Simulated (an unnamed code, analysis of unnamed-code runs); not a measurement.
# Na_Zn (−1) in a 64-atom cell of ZnS (F-43m), part 2 of 2

How does the lattice of ZnS (F-43m) respond to Na_Zn at charge −1, and which states lie at the filling edge? The model is a cell of 64 host atoms with 1 Zn taken out and 1 Na put in.

unnamed code; plane-wave PAW DFT, PBE; relaxation and single points of a defect supercell at fixed charge in a uniform background.

So far: The starting structure; Geometry, PBE.

### Step 3. Single point on the relaxed structure

Level of this step: plane-wave PAW DFT, PBE; single point of a charged defect supercell on the structure relaxed with PBE (unnamed code).

Defect states can disperse in a cell of this size, so the energy is taken again at a 2×2×2 shifted mesh, on the relaxed structure. This run also reports how far each state near the gap is spread.

The sampling is now a 2×2×2 shifted mesh.

File qm1.point/input.yaml:

```yaml
crystal:
  checkpoint: "../qm1.relax_smeared.run"
  host: checkpoint
total_charge: -1
basis:
  ecutwfc: 420
  xc_grid: 2
hamiltonian:
  xc: pbe
kpoints:
  mp_grid: { grid: [2, 2, 2], shift: [0.5, 0.5, 0.5] }
scf:
  occupations: { method: fermi_dirac, width: 0.01 }
  max_iter: 100
output:
  forces: true
  eigenvalues: true
  charged_corrections:
    epsilon: 5.95
    static_epsilon: 9.38
    defect_position: [0.5, 0.5, 0.5]
  eigenstates: { localisation: true }
  populations: true
  band_densities: [{ bands: [v1, v1] }, { bands: [c1, c1] }]
  write_density: true
  write_potential: true
  volumetric_format: npy
  elf: true
checkpoint:
  read: "../qm1.relax_smeared.run"
  write: "../qm1.point.run"
  compress: false
  write_wavefunctions: false
  write_every: 100000
```

The run is started by

```console
$ dft run input.yaml --threads 4 --pin off --max-ram 14131MiB --backend cpu --events-out ev --progress --plain --runs-dir out
```

Numbers of over 12 decimals in the logs are rounded to 6 here.

Output:

```text
[...]
crystal.checkpoint: the structure is that of <dir>, a `relax` run, at its step 4: its result, under pbe at a charge of -1 e; 64 atoms read, 0 with a starting moment; crystal.structure_sha256 for this input is
[...]
Crystal: 64 atoms, lattice volume = 1290.420 Å³
Basis set: ecut = 420 eV, 25269 PW (Γ), exchange–correlation on 150×150×150 points (8 copies of the dense FFT grid, shifted against one another)
Bands: 351, of which v1, the nominal top of the filled ones, is band 287 counted from 1 (286 counted from 0)
Symmetry: 1 space group operations
[...]
k-points: 4 of 8 (time reversal used)
[...]
Stability of the state it starts from, as read at its close in the unpolarized treatment: not read negative (Ritz values of 1 − χ₀K, real part plus size of imaginary part, from 1.1 to 1.2, by its mixing steps under no symmetry)
[...]
iter 1 solved again at ethr=4.70e-6 eV; its pass at ethr=3.10e-3 eV (dr2=2.70e-2 eV) is discarded
[...]
SCF iter   7: F=-133288.168469 eV  HF=-133288.168469 eV  |F-HF|=2.03e-8  |Δ(HF+E_count)|=   4.73e-7  Δρ=1.82e-6  dr2=3.06e-8  ethr=1.74e-11  ⟨swp⟩=13.0  Hψ=11055  notcnv=0
SCF 1 converged in 7 iterations: F = -133288.168469 eV  dr2 = 3.06e-8
[...]
SCF converged after 7 iterations
Free energy (F): -133288.168469 eV
[...]
Internal energy: -133288.168469 eV  (E = F + TS)
E sigma→0 (E₀):  -133288.168469 eV
Fermi energy:    6.855286 eV
[...]
--- Forces (eV/Å), atoms counted from 1 ---
  atom   1  Zn    -0.00059958    -0.00073576     0.00050920
  atom   2  Zn     0.00015217     0.00310392    -0.00412155
  [... 5 atoms left out ...]
  atom   8  S      0.01731745     0.01724433    -0.01753659
  [... 18 atoms left out ...]
  atom  27  Zn    -0.00302293     0.00293109     0.00721662
  atom  28  Zn    -0.00261676    -0.00695239    -0.00195724
  [... 2 atoms left out ...]
  atom  31  S      0.01815959    -0.01679489     0.01613799
  [... 14 atoms left out ...]
  atom  46  S     -0.01704133    -0.01830519    -0.01646508
  [... 6 atoms left out ...]
  atom  53  S     -0.01873361     0.01811329     0.01776618
  [... 3 atoms left out ...]
  atom  57  Na    -0.00185012     0.00139519     0.00070975
  atom  58  Zn     0.00771887     0.00250091    -0.00189011
  atom  59  Zn     0.00334988     0.00167835    -0.00736439
  atom  60  Zn     0.00230789     0.00692895    -0.00222809
  [... 4 atoms left out ...]
  max |Σ_I F_I| component: 1.94e-7 eV/Å
--- Charged-cell corrections in eV (Makov–Payne, q = -1.000 e, ε = 5.950 of the electrons, 9.380 with the ions) ---
[...]
E_corr1          = +0.315355  (monopole, q²α_M/2εL)
  F Makov-Payne    = n/a  (the rows are of the electrons' constant alone; dft place-levels tells what screens the charge)
[...]
--- Band table (eV) ---
[...]
[... further k-points left out ...]
--- Löwdin populations: 64 sites ---
  site symbol       q [e]
     0     Zn     10.7303
     1     Zn     10.7300
  [... 5 atoms left out ...]
     7      S      7.1205
  [... 18 atoms left out ...]
    26     Zn     10.7262
    27     Zn     10.7263
  [... 2 atoms left out ...]
    30      S      7.1204
  [... 14 atoms left out ...]
    45      S      7.1206
  [... 6 atoms left out ...]
    52      S      7.1209
  [... 3 atoms left out ...]
    56     Na      8.3973
    57     Zn     10.7263
    58     Zn     10.7262
    59     Zn     10.7262
  [... 4 atoms left out ...]
  spilling = 0.010720 (of n_electrons = 574.000000)
--- Band densities, each state counted as filled ---
  window                                       electrons  max residual (eV)  cut levels
  bands: [v1, v1]                               2.000000             2.6e-9           4
  bands: [c1, c1]                               2.000000             3.8e-4           0
```

Wall time 2.6 min (4 threads of Arm Neoverse V2, shared host); peak memory 7.4 GiB; 10 min of CPU time.

Under PBE at a 2×2×2 shifted mesh the largest force component on this structure is 0.02 eV/Å.

From eigenstates.tsv, first k-point; energies on the run's zero. The participation number counts the atoms that a state is spread over, of 64; bands count from 0.

```csv
spin,band,energy (eV),occupation,participation,largest share on,share
both,281,4.943,2.00,42.3,S29,0.04
both,282,5.005,2.00,5.3,S8,0.41
both,283,5.100,2.00,26.3,S31,0.12
both,284,5.101,2.00,26.3,S53,0.14
both,285,5.384,2.00,25.4,S31,0.12
both,286,5.385,2.00,25.2,S53,0.14
both,287,8.319,0.00,60.5,Zn25,0.02
both,288,8.819,0.00,57.3,Zn2,0.03
both,289,9.246,0.00,57.1,Zn36,0.03
both,290,9.247,0.00,57.2,Zn10,0.03
both,291,9.280,0.00,57.1,Zn1,0.03
```

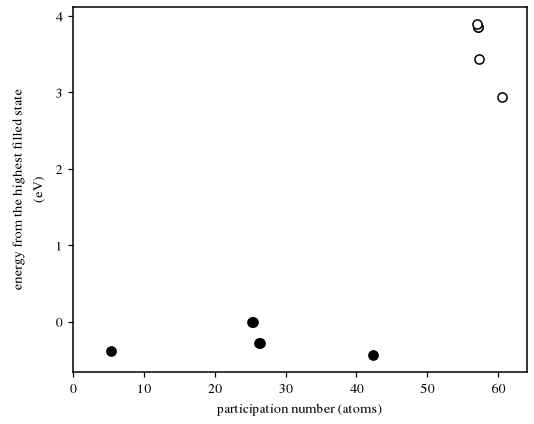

States next to the filling edge at the first k-point: energy against spread. Filled marks are occupied, open marks empty.

Under PBE at the first k-point of a 2×2×2 shifted mesh, the highest filled state is spread over 25 of 64 atoms, and the lowest empty one, 2.93 eV above it, is spread over 61 of 64 atoms.

Valence electrons by atom (Löwdin), nearest atoms first, with the excess over far atoms of the same element, which can also hold differences between inequivalent host sites (the log counts sites from 0):

```csv
atom,distance from the centre (Å),electrons,excess
Na57,0.01,8.397,-
S31,2.57,7.120,0.033
S46,2.58,7.121,0.033
S8,2.58,7.121,0.033
S53,2.58,7.121,0.034
Zn58,3.87,10.726,-0.003
Zn28,3.87,10.726,-0.003
Zn27,3.87,10.726,-0.003
```

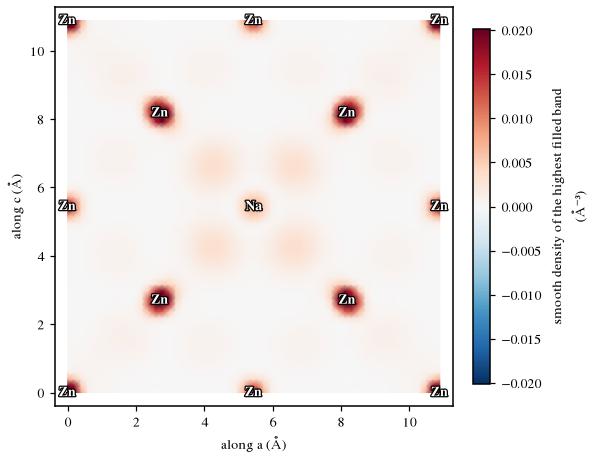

Smooth density of the highest filled band in the ac plane at fractional y = 0.500, through the centre, with atoms of Zn and Na within 0.45 Å of it.

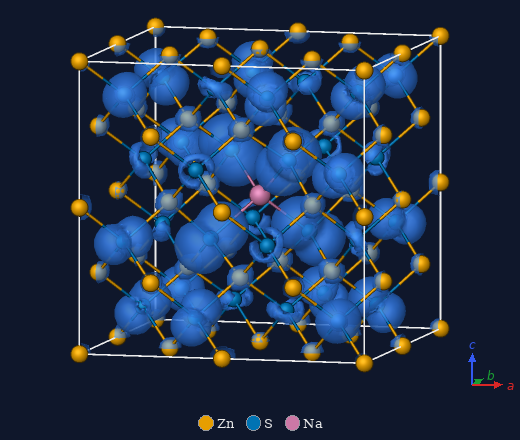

Surfaces of smooth density of the highest filled band = ±0.0056 Å⁻³, which hold about 50 % of the integral of its size. The two colours are the two signs. Bonds to atoms that aren't drawn are left out.

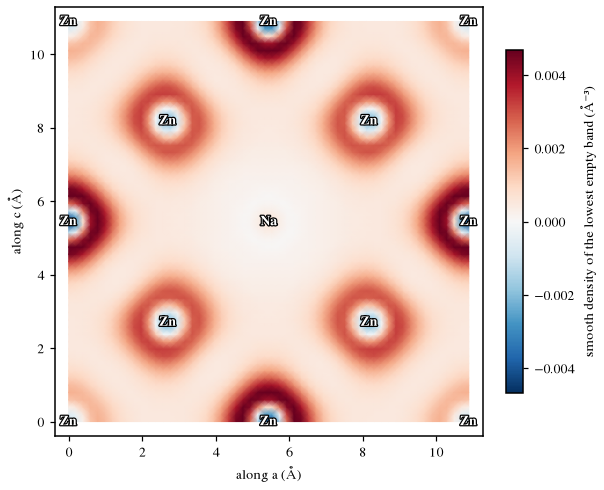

Smooth density of the lowest empty band in the ac plane at fractional y = 0.500, through the centre, with atoms of Zn and Na within 0.45 Å of it.

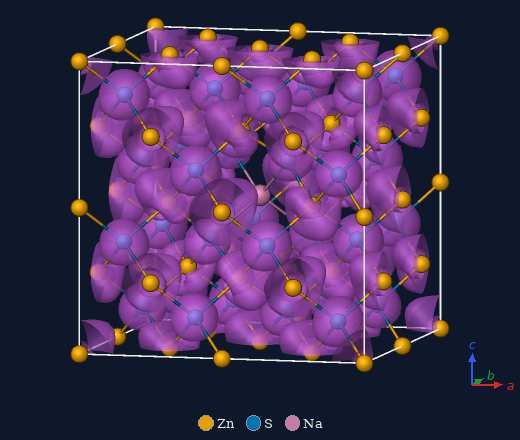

Surfaces of smooth density of the lowest empty band = ±0.0024 Å⁻³, which hold about 50 % of the integral of its size. The two colours are the two signs. Bonds to atoms that aren't drawn are left out.

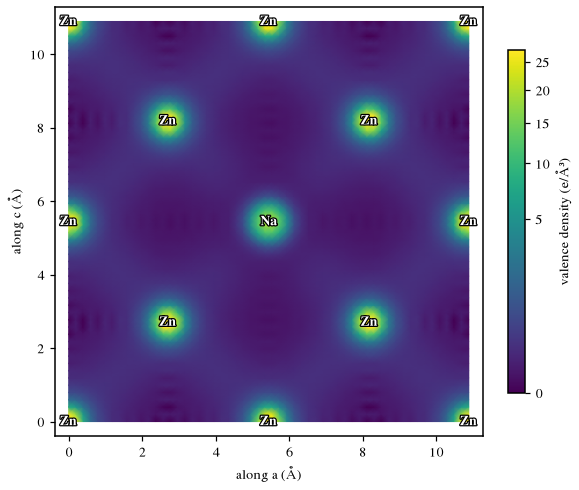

Valence density in the ac plane at fractional y = 0.500, through the centre, with atoms of Zn and Na within 0.45 Å of it. It is the smooth field of the valence electrons, not physical close to the nuclei. The colour scale is stretched toward low values.

From the caveats of place-levels on the PBE run of this state at a 2×2×2 shifted mesh, each cut to its opening words:

- charge −1: it parts from the run at its places by a charge that spreads by about 4 Å along one vector (1.9 Å or more is wide), by its potential at epsilon 5.95, taken for [...]

### Step 4. Outcome

| Quantity | Value |
| --- | --- |
| charge | −1 |
| total moment | none, the run has no spin polarisation |
| energy gained in the first finished relaxation of this state as set up | 1.23 eV, from the randomly displaced start |
| largest displacement from the ideal sites | 0.22 Å |
| neighbours of Na57 | S 2.57, S 2.57, S 2.57, S 2.58, Zn 3.87, Zn 3.87, Zn 3.87, Zn 3.87, Zn 3.87, Zn 3.87, Zn 3.87, Zn 3.87, Zn 3.88, Zn 3.88 Å |
| move of Na57 off its site | 0.00 Å |
| highest filled state at the first k-point | spread over 25 of 64 atoms |
| lowest empty state at the first k-point | 2.93 eV above it, spread over 61 of 64 atoms |

What this shows: At charge −1 the cell relaxes by 1.23 eV from its start (a figure that depends in part on that start) in its first finished relaxation; after the last one (PBE) atoms stand up to 0.22 Å from the ideal sites; at the first k-point the highest filled state is spread over 25 of 64 atoms and the lowest empty one lies 2.93 eV above it. place-levels (PBE) holds charge −1 at 0 μB, and puts (0/−1) at 0.12 eV above the valence top, with a gap of 2.02 eV. The energy fell by 1.234 eV from the randomly displaced start; against the sites as typed, S53 ends farthest off, by 0.22 Å, once the mean shift is taken out. Against a neutral run at the same places, place-levels reads the difference in charge as wide (3.97 Å where it is widest against the cell, wide from 1.89 Å); the carrier so read can be that of either run. Keep in mind: PBE makes the gap too small and tends to spread out bound carriers.

[Logs are printed without paths, hosts, clocks, repeated set-up lines and the standing remarks that a program may print on its own settings, such as how far it seeks lower states.]

[Hosts, paths, dates, database ids (printed as entryN), source tags and the programs' standing remarks are cut or masked in the printed files.]

[A defect's name tells the site on which it was built; relaxed atoms can leave that site.]

[For some hosts the program warned that the k-mesh of the response run may be too coarse for force constants and the static dielectric constant; such warnings are not shown here.]
